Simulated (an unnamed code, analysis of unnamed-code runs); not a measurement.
**Si (Fd-3m):Cu_i (tetrahedral), thermodynamic levels from a 64-atom cell**

Wanted: the transition levels of a interstitial in Si (Fd-3m), from a cell of 64 host atoms with 1 Cu put in.

Program: the unnamed code. Level of theory: place-levels on r2SCAN runs: charge-transition levels and formation energies with image-charge correction and potential alignment at the atomic sites. Results are calculated unless marked as measured.

The experiments to compare with:

“Enhanced near-infrared absorber: two-step fabricated structured black silicon and its device application” (2018, pmc:6179974) reports for Si, diamond cubic, by absorptance spectroscopy with Tauc analysis (unstructured n-type silicon wafer, reference for black silicon, 300 K): band gap (indirect optical gap from Tauc plot of Kubelka-Munk function) 1.12 eV [Extrapolated Tauc tangent of Kubelka-Munk function at room temperature; phonon-assisted …].

Report form: the programs' logs are mostly left out.

**1. Starting point**

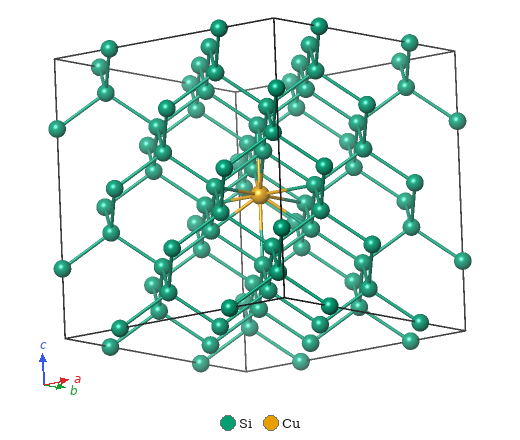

The starting structure, seen from a free direction (silicon teal, copper orange). Some periodic images of atoms are drawn too.

The cell holds 65 atoms: 64 Si and 1 Cu. Its edges and angles: a = 10.888 Å, b = 10.888 Å, c = 10.888 Å, α = 90.0°, β = 90.0°, γ = 90.0°. It derives from Si (space group Fd-3m). Nearest the centre at fractional (0.500, 0.500, 0.750): Cu65 at 0.00 Å, Si31 at 2.36 Å, Si46 at 2.36 Å, Si61 at 2.36 Å, Si16 at 2.36 Å, Si49 at 2.72 Å, Si27 at 2.72 Å, Si42 at 2.72 Å.

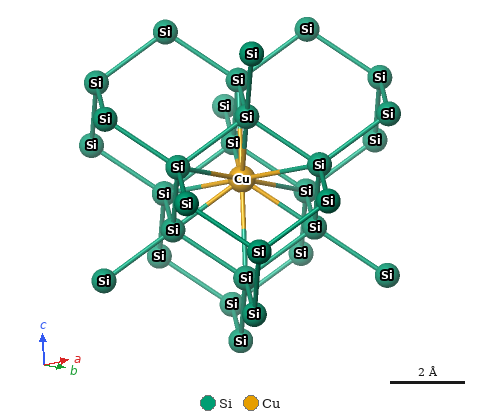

The atoms within 5 Å of the centre.

Known beforehand: the electronic dielectric constant, 13.23, and the static one, 13.23, computed on the host (DFPT, PBEsol, on the LDA cell), and a cell off the functional's own equilibrium shifts the ionic part.

The cell's shortest repeat is 10.9 Å.

**2. What was run first**

A transition level is the Fermi level at which two charge states cost the same, so each charge needs its own total energy, at its own relaxed structure.

Each atom starts 0.05 Å or so off its site in a random direction: a symmetric start keeps its symmetry, and would miss off-centre moves and Jahn–Teller distortions. Forces are taken at the zone centre alone. The cell holds 1 electron fewer than the neutral one, with a uniform background that keeps it neutral on the whole.

The sampling was tested on the host first: at the k-points planned (1x1x1 Gamma-centred) its energy lies 0.102 eV an atom from the dense-mesh value, so the final energies take a denser sampling.

One of the inputs; charge, spin and start change from state to state.

The input, qp1.relax_smeared/input.yaml:

```yaml
crystal:
  lattice:
    - [10.88849286, 0.0, 0.0]
    - [0.0, 10.88849286, 0.0]
    - [0.0, 0.0, 10.88849286]
  atoms:
    - { symbol: Si, position: [0.0, 0.0, 0.0] }
    - { symbol: Si, position: [0.0, 0.25, 0.25] }
[... 5 atom lines left out ...]
    - { symbol: Si, position: [0.375, 0.375, 0.125] }
[... 5 atom lines left out ...]
    - { symbol: Si, position: [0.125, 0.375, 0.875] }
    - { symbol: Si, position: [0.375, 0.125, 0.875] }
    - { symbol: Si, position: [0.375, 0.375, 0.625] }
[... 10 atom lines left out ...]
    - { symbol: Si, position: [0.25, 0.5, 0.75] }
[... 1 atom line left out ...]
    - { symbol: Si, position: [0.125, 0.625, 0.625] }
[... 1 atom line left out ...]
    - { symbol: Si, position: [0.375, 0.625, 0.875] }
[... 10 atom lines left out ...]
    - { symbol: Si, position: [0.5, 0.25, 0.75] }
[... 2 atom lines left out ...]
    - { symbol: Si, position: [0.625, 0.125, 0.625] }
    - { symbol: Si, position: [0.625, 0.375, 0.875] }
[... 1 atom line left out ...]
    - { symbol: Si, position: [0.875, 0.375, 0.625] }
    - { symbol: Si, position: [0.5, 0.5, 0.0] }
[... 3 atom lines left out ...]
    - { symbol: Si, position: [0.625, 0.625, 0.125] }
[... 3 atom lines left out ...]
    - { symbol: Si, position: [0.5, 0.5, 0.5] }
    - { symbol: Si, position: [0.5, 0.75, 0.75] }
    - { symbol: Si, position: [0.75, 0.5, 0.75] }
[... 1 atom line left out ...]
    - { symbol: Si, position: [0.625, 0.625, 0.625] }
    - { symbol: Si, position: [0.625, 0.875, 0.875] }
    - { symbol: Si, position: [0.875, 0.625, 0.875] }
[... 1 atom line left out ...]
    - { symbol: Cu, position: [0.5, 0.5, 0.750332] }
  host:
    repeats: [2, 2, 2]
    atoms:
      - { symbol: Si, position: [0.0, 0.0, 0.0] }
      - { symbol: Si, position: [0.0, 0.5, 0.5] }
      # ... 6 more atoms of the perfect host
total_charge: 1
basis:
  ecutwfc: 500
  xc_grid: 2
hamiltonian:
  xc: r2scan
kpoints:
  mp_grid: { grid: [1, 1, 1] }
scf:
  occupations: { method: fermi_dirac, width: 0.01 }
  max_iter: 80
output:
  forces: true
  charged_corrections:
    epsilon: 13.23
    static_epsilon: 13.23
    defect_position: [0.5, 0.5, 0.750332]
relax:
  f_tol: 0.01
  max_steps: 80
  random_displacement: { amplitude: 0.05, seed: 1016 }
checkpoint:
  write: "../qp1.relax_smeared.run"
  compress: false
  write_wavefunctions: true
  write_every: 100000
```

On the command line:

```bash
$ dft run input.yaml --threads 4 --pin off --max-ram 8478MiB --backend cpu --events-out ev --progress --plain --runs-dir out
```

The relaxed structure is kept and the sampling changed to a 2×2×2 shifted mesh.

The run of this state that the levels use, under r2SCAN:

The input, qp1.point/input.yaml:

```yaml
crystal:
  checkpoint: "../qp1.relax_smeared.run"
  host: checkpoint
total_charge: 1
basis:
  ecutwfc: 500
  xc_grid: 2
hamiltonian:
  xc: r2scan
kpoints:
  mp_grid: { grid: [2, 2, 2], shift: [0.5, 0.5, 0.5] }
scf:
  occupations: { method: fermi_dirac, width: 0.01 }
  max_iter: 80
output:
  forces: true
  eigenvalues: true
  charged_corrections:
    epsilon: 13.23
    static_epsilon: 13.23
    defect_position: [0.5, 0.5, 0.750332]
  eigenstates: { localisation: true }
  populations: true
  band_densities: [{ bands: [v1, v1] }, { bands: [c1, c1] }]
  write_density: true
  write_potential: true
  volumetric_format: npy
checkpoint:
  read: "../qp1.relax_smeared.run"
  write: "../qp1.point.run"
  compress: false
  write_wavefunctions: false
  write_every: 100000
```

Relaxations under r2SCAN at the zone centre alone; times on 4 threads of Arm Neoverse V2, shared host:

| charge | moment (μB) | occupations | outcome | steps | largest displacement against the far atoms (Å) | time |
| --- | --- | --- | --- | --- | --- | --- |
| 0 | 1 | fermi-dirac | converged | 5 | 0.05 | 2.8 min |
| +1 | 0 | fermi-dirac | converged | 4 | 0.07 | 67 s |
| +1 | 2 | fermi-dirac | converged | 10 | 0.08 | 5.2 min |

Single points under r2SCAN at a 2×2×2 shifted mesh; times on 4 threads of Arm Neoverse V2, shared host:

| charge | moment (μB) | occupations | outcome | time |
| --- | --- | --- | --- | --- |
| 0 | 1 | fermi-dirac | converged | 5.7 min |
| +1 | 0 | fermi-dirac | converged | 2.4 min |
| +1 | 2 | fermi-dirac | converged | 6.3 min |

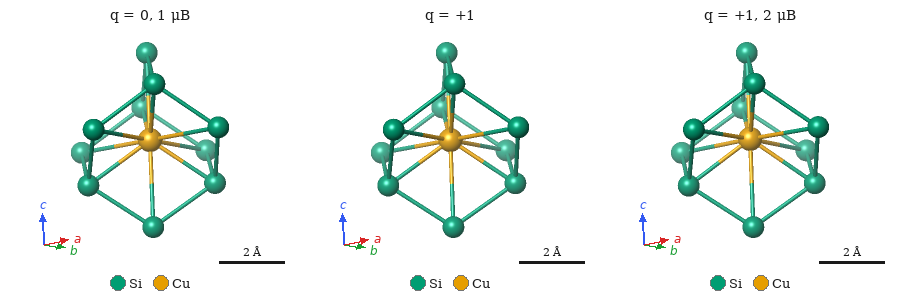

The structures near the centre after relaxation with r2SCAN, by charge.

Distances (Å) from Cu65 to the nearest atoms after relaxation with r2SCAN:

| charge | moment (μB) | 1. | 2. | 3. | 4. | 5. | 6. |
| --- | --- | --- | --- | --- | --- | --- | --- |
| 0 | 1 | Si 2.41 | Si 2.41 | Si 2.41 | Si 2.41 | Si 2.74 | Si 2.74 |
| +1 | 0 | Si 2.42 | Si 2.42 | Si 2.42 | Si 2.42 | Si 2.73 | Si 2.74 |
| +1 | 2 | Si 2.37 | Si 2.42 | Si 2.42 | Si 2.43 | Si 2.70 | Si 2.70 |

**3. Placing the levels, r2SCAN**

A charged cell interacts with its images and the background, and its potential has another zero than the host's. place-levels removes the first by a point-charge model, screened by the static dielectric constant since the ions have relaxed around the charge, and the second by comparing potentials at atoms far from the defect.

The host is a run of the defect-free crystal in the same cutoffs, grids and k-points, so that basis and sampling errors cancel in part in the differences. The host is run in a cell of 8 atoms on a matching mesh. Its band edges are searched through the zone by a band path, so the gap is smaller than, or equal to, that on the mesh. Chemical potentials are energies per atom of Cu (fcc), run with the same functional and cutoff.

The input, levels.point.yaml:

```yaml
host:
  run: host.point.run
states: [q0_M1.point.run, qp1.point.run, qp1_M2.point.run]
geometry_from:
  q0_M1.point.run: q0_M1.relax_smeared.run
  qp1.point.run: qp1.relax_smeared.run
  qp1_M2.point.run: qp1_M2.relax_smeared.run
chemical_potentials:
  Cu:
    energy: -6631.237809
    dataset: "<sha256 of the dataset>"
epsilon: 13.23
static_epsilon: 13.23
vertical:
  - { from: qp1.point.run, to: qp1.point_neutral.run }
  - { from: qp1_M2.point.run, to: qp1_M2.point_neutral.run }
```

On the command line:

```bash
$ dft place-levels levels.point.yaml -- --threads 4 --pin off --max-ram 8478MiB
```

Elapsed: 0.37 s, on 4 threads of Arm Neoverse V2, shared host.

Levels between the charges placed, in eV above the valence top:

|  | gap (eV) | (+1/0) |
| --- | --- | --- |
| r2SCAN | 0.77 | 0.65 |

Corrections by state:

| charge | moment (μB) | image terms and alignment (eV) | band filling (eV) | ε used | over the lowest of its charge, as the program ranks them, band filling apart (eV) |
| --- | --- | --- | --- | --- | --- |
| +1 | 0.0 | 0.320 | - | 13.23 | 0.000 |
| 0 | 1.0 | 0.000 | - | - | 0.000 |
| +1 | 2.0 | 0.276 | - | 13.23 | 1.026 |

The charged structures listed were also run neutral, and place-levels reads from each pair, by the potential or the spins, how wide the charge is by which they differ; that can be the carrier of either run.

| charge | rms radius (Å) | spread where it is widest against the cell (Å) | wide from (Å) | reading |
| --- | --- | --- | --- | --- |
| +1 | 5.2 | 3.00 | 1.89 | wide |

The neutral runs of these pairs need not share the spin of the lowest neutral state, and very wide values only mean spread over the cell.

From the program's caveats on the states, each cut to its opening words:

- charge +1: it parts from the run at its places by a charge that spreads by about 3 Å along one vector (1.9 Å or more is wide), by its potential at epsilon 13.23, taken [...]
- charge 0 (1 μB), +1 (2 μB): flagged: stability check not made
- charge +1 (2 μB): it parts from the run at its places by a charge that spreads by about 5.3 Å along one vector (1.9 Å or more is wide), by its potential at epsilon 13.23, taken [...]
- charge +1 (2 μB): its moments are held at its close (magnetization.spin_locking), by a field of 0.531 eV a Bohr magneton, and its energy and levels are of the state that this [...]

Chemical potentials of the elements' reference phases, run alike. Formation energy by charge state (elemental references; gap 0.77 eV):

| charge | at valence top (eV) | at conduction bottom (eV) | correction included (eV) |
| --- | --- | --- | --- |
| +1 | 1.13 | 1.90 | 0.32 |
| 0 | 1.79 | 1.79 | 0.00 |

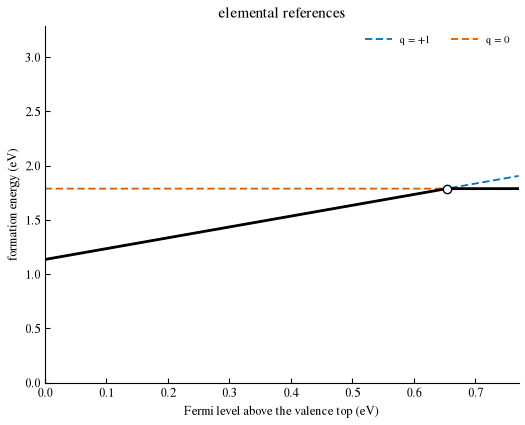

Formation energy against Fermi level; the thick line follows the lowest charge state and circles mark the transition levels.

The charge transition levels (eV, zero at the valence-band top of the host):

|  | conduction bottom | valence top |
| --- | --- | --- |
| Cu_i (tetrahedral) | 0.77 | 0.00 |

|  | level | energy (eV) |
| --- | --- | --- |
| Cu_i (tetrahedral) | (+1/0) | 0.65 |

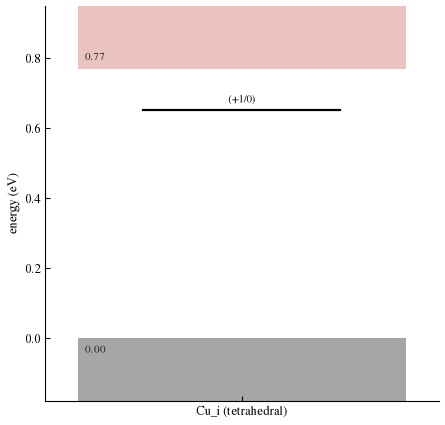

Charge transition levels. Shaded: valence and conduction bands.

**4. Another choice**

A choice is tested by changing it alone.

levels.try0.yaml is levels.point.yaml with these lines changed:

```diff
-epsilon: 13.23
-static_epsilon: 13.23
+epsilon: 500.0
+static_epsilon: 500.0
```

On the command line:

```bash
$ dft place-levels levels.try0.yaml -- --threads 4 --pin off --max-ram 8478MiB
```

Elapsed: 0.41 s, on 4 threads of Arm Neoverse V2, shared host.

The change: a very large dielectric constant, which removes the point-charge term and changes the alignment.

Levels in eV above the valence top; the changed ones are not the defect's:

|  | gap (eV) | (+1/0) |
| --- | --- | --- |
| changed | 0.77 | 0.74 |
| as set up | 0.77 | 0.65 |

The largest shift is 0.09 eV.

**5. A changed set-up**

In this try the input is made faulty on purpose, to show what that does.

Another version of the file is tried.

levels.try1.yaml is levels.point.yaml with these lines changed:

```diff
-states: [q0_M1.point.run, qp1.point.run, qp1_M2.point.run]
+states: [q0_M1.relax_smeared.run, qp1.point.run, qp1_M2.point.run]
-  q0_M1.point.run: q0_M1.relax_smeared.run
```

On the command line:

```bash
$ dft place-levels levels.try1.yaml -- --threads 4 --pin off --max-ram 8478MiB
```

The job ended after 0.34 s (4 threads of Arm Neoverse V2, shared host).

The change: a state from another k-mesh.

No levels were formed: the file was rejected.

**6. Outcome**

| Quantity | Value |
| --- | --- |
| gap of the host | 0.77 eV (r2SCAN) |
| level (plus 1/0) | 0.65 eV above the valence top |
| lowest of the charges placed, just above the valence top (0.02 eV) | +1 |
| lowest of the charges placed, just below the conduction bottom (0.02 eV) | 0 |
| lowest formation energy at mid-gap of the charges run, elemental references | 1.52 eV |

What this shows: Of the charges placed (0 and +1), the lowest changes at 0.65 eV (+1/0) above the valence top, in a gap of 0.77 eV. (+1/0) lies nearer to a band edge than the share of the finite-size correction in it (0.32 eV), and that correction holds for a localised charge alone. (+1/0) lies 0.12 eV from a band edge, less than the doubt on such levels. Charges above +1 and below 0 were not placed, so these runs say nothing of levels that involve them. States placed: +1 at 0 μB and 2 μB; 0 at 1 μB. Other spin states or structures, where not listed, weren't placed. Cu is taken at its element; compounds, which aren't counted here, bound the chemical potentials and would shift these formation energies. Limits: r2SCAN makes the gap too small and tends to spread out bound carriers; force components of up to 0.11 eV/Å remain in a run at the final settings.

Comparison with the measured values:

| quantity | measured | r2SCAN |
| --- | --- | --- |
| band gap (least gap of the host) (eV) | 1.12 | 0.77 (-0.35 eV) |

Measured values from pmc:6179974 (2018).

Verdict: The band gap is off by -0.35 eV: fair agreement. Local and semilocal functionals usually give gaps below the measured ones. An optical gap can lie under the band gap by the exciton's binding. Zero-point and thermal motion shift the measured gap.

[Logs are printed without paths, hosts, clocks, repeated set-up lines and the standing remarks that a program may print on its own settings, such as how far it seeks lower states.]

[Hosts, paths, dates, database ids (printed as entryN), source tags and the programs' standing remarks are cut or masked in the printed files.]

[Where a table of states has a column of steps, it counts the stored structures, which are thinned; the runs took as many ionic steps or more.]

[A defect's name tells the site on which it was built; relaxed atoms can leave that site.]

[For some hosts the program warned that the k-mesh of the response run may be too coarse for force constants and the static dielectric constant; such warnings are not shown here.]
